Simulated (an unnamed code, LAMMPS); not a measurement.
## Na+ TFSI- in fluoroethylene carbonate at 400 K (152 atoms): a reference run and its variants

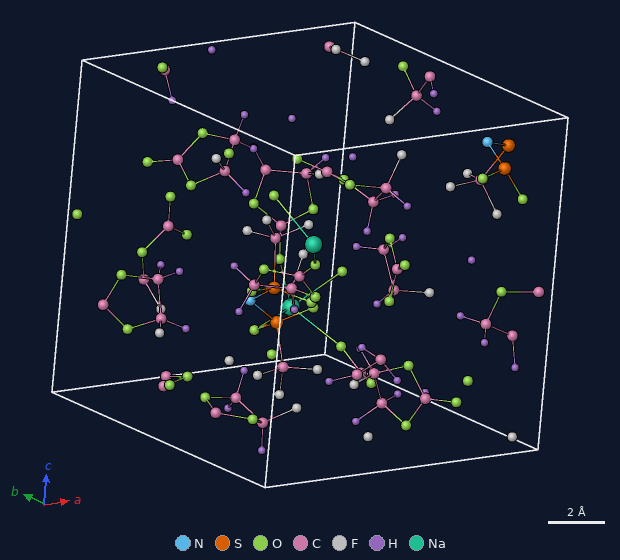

The cell (nitrogen blue, sulfur orange, oxygen green, carbon pink, fluorine light grey, hydrogen purple, sodium teal). Bonds to atoms that aren't drawn are left out. Some periodic images of atoms are drawn too.

Density of this cell: 1.58 g/cm³. The cell holds 152 atoms: 2 N, 4 S, 44 O, 40 C, 24 F, 36 H and 2 Na. Its edges and angles: a = 12.540 Å, b = 12.540 Å, c = 12.540 Å, α = 90.0°, β = 90.0°, γ = 90.0°. 12 fluoroethylene carbonate, 2 Na+, 2 TFSI- placed at random, at 1.58 g/cm³; overlaps pushed apart, then 10 ps at 550 K with Joung-Cheatham ions (J. Phys. Chem. B 112, 9020 (2008)); MMFF94 bonds, angles, torsions, charges and radii (Halgren, J. Comput. Chem. 17, 490 (1996)) in harmonic and 12-6 forms; charges of ions scaled by 0.8. Snapshot after 30 ps at 400 K and fixed volume.

Geometry: as built.

Reference run: Kohn-Sham DFT, PBE+D4, PAW (set soft_2), plane waves (unnamed code), cutoff 420 eV, Γ point, fixed occupations.

| Property | Result |
| --- | --- |
| r.m.s. force component | 1.201 eV/Å |
| pressure | 3.849 GPa |
| gap (highest filled to lowest empty level) | 4.903 eV |
| SCF cycles | 11 |
| time | 12 s on 8 threads of AMD EPYC 9R45, shared host |

Q: Estimate how much each variant changes the results, and its time and memory.
- support functions medium
- charge +1 (smearing 0.025 eV, spin polarised)
- spin polarised
- cutoff 250 eV
- scf.occupations.method = "gaussian" and scf.occupations.width = 0.3

Each row is set against the plane-wave reference (Kohn-Sham DFT, PBE+D4, PAW (set soft_2), plane waves; r.m.s. force component 1.20 eV/Å). Energies are set beside the reference only for runs with its functional, potentials and electron count. The program adds a Pulay correction for the finite basis to its stress, so pressure follows the cutoff otherwise than in a code without one. Times are for 8 threads of AMD EPYC 9R45, shared host. The reference's time includes ELF and grids, which some other runs skip.

```
                                                                run  Δ force, r.m.s. (meV/Å)  share of r.m.s. force (%)  Δ energy (meV/atom)  Δ pressure (GPa)  Δ gap (eV)  cycles   time  host memory (GiB)
                                                          reference                        -                          -                    -                 -           -      11   12 s                3.1
                                           support functions medium                     5.90                      0.491                -5.92           -0.0271     -1.0e-4      17   65 s                4.8
                      charge +1 (smearing 0.025 eV, spin polarised)                      136                       11.3                    -                 -           -      54   41 s                5.1
                                                   spin polarised §                    0.012                      0.001                    0                 0           0      15   11 s                3.5
                                                      cutoff 250 eV                      379                       31.6                 1193              2.23      0.0159      10  4.7 s                1.7
scf.occupations.method = "gaussian" and scf.occupations.width = 0.3                    0.002                     2.0e-4                    0                 0           0      11  8.1 s                3.1
```

§ No starting moments were typed, so this run doesn't test for magnetism.

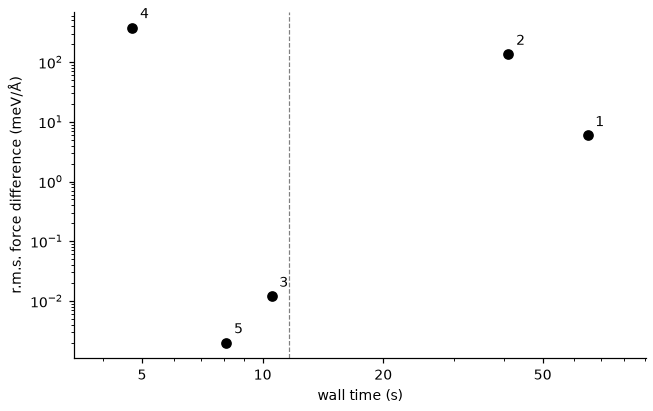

Force difference from the reference against wall time; the dashed line marks the reference's time. Points: 1 support functions medium; 2 charge +1 (smearing 0.025 eV, spin polarised); 3 spin polarised; 4 cutoff 250 eV; 5 scf.occupations.method = "gaussian" and scf.occupations.width = 0.3.

Among numerical settings the force difference runs from 0.002 meV/Å (scf.occupations.method = "gaussian" and scf.occupations.width = 0.3) to 379 meV/Å (cutoff 250 eV). At 152 atoms the run with support functions medium takes roughly 5.6 times the time of plane waves (whose run also made extra analyses, so the like-for-like ratio is larger), in 17 SCF cycles against 11. In energy the support functions at preset levels lie below plane waves at 420 eV. Their grid holds more waves than that cutoff, so part of the difference is likely the reference's own basis error. 

[Logs are printed without paths, hosts, clocks, repeated set-up lines and the standing remarks that a program may print on its own settings, such as how far it seeks lower states.]

[Hosts, paths, dates, database ids (printed as entryN), source tags and the programs' standing remarks are cut or masked in the printed files.]

[The MMFF94 radii named for the starting cell were scaled by 0.96; in molecules described by MMFF94, hydrogen bound to N, O or S took a small fixed 12-6 site in their place.]
